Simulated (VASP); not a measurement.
# BeAu: density of states

BeAu in the cubic space group P2₁3, a = 4.626 Å. Computed with LDA in VASP (7 × 7 × 7 k-points). The cell was relaxed with LDA. Zero is the Fermi level.

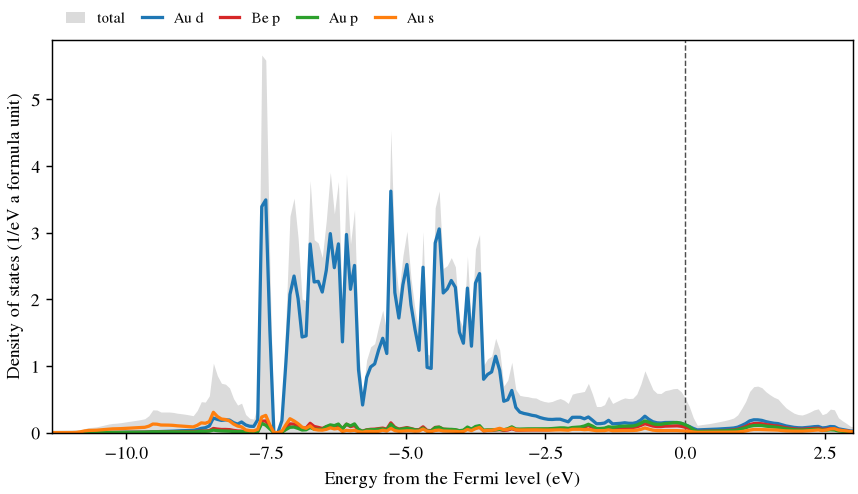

At the Fermi level there are 0.53 states per eV and formula unit. Free of electron–phonon enhancement, the electronic heat capacity that goes with it has γ = 1.2 mJ/(mol K²). From about −7.2 eV up to zero the filled states follow one another without a break and hold 11 electrons a formula unit; taken together they are mostly Au d (about 70 %). Of the uppermost eV alone Au d makes up only about 25 %. The next group, from −10.8 to −7.4 eV, holds 2 electrons: mainly Au d (about 40 %). The curves by orbital and the shares of the total count only what lies inside spheres round the atoms; the rest lies between them. The run leaves out spin–orbit coupling, which for Au splits and shifts bands noticeably.

The run (VASP, SCF and DOS, LDA, BeAu, 8 atoms, k-mesh 7×7×7, cutoff 400 eV) took 9.8 s on 4 MPI ranks of AMD EPYC 9R45 (Zen 5), shared host.
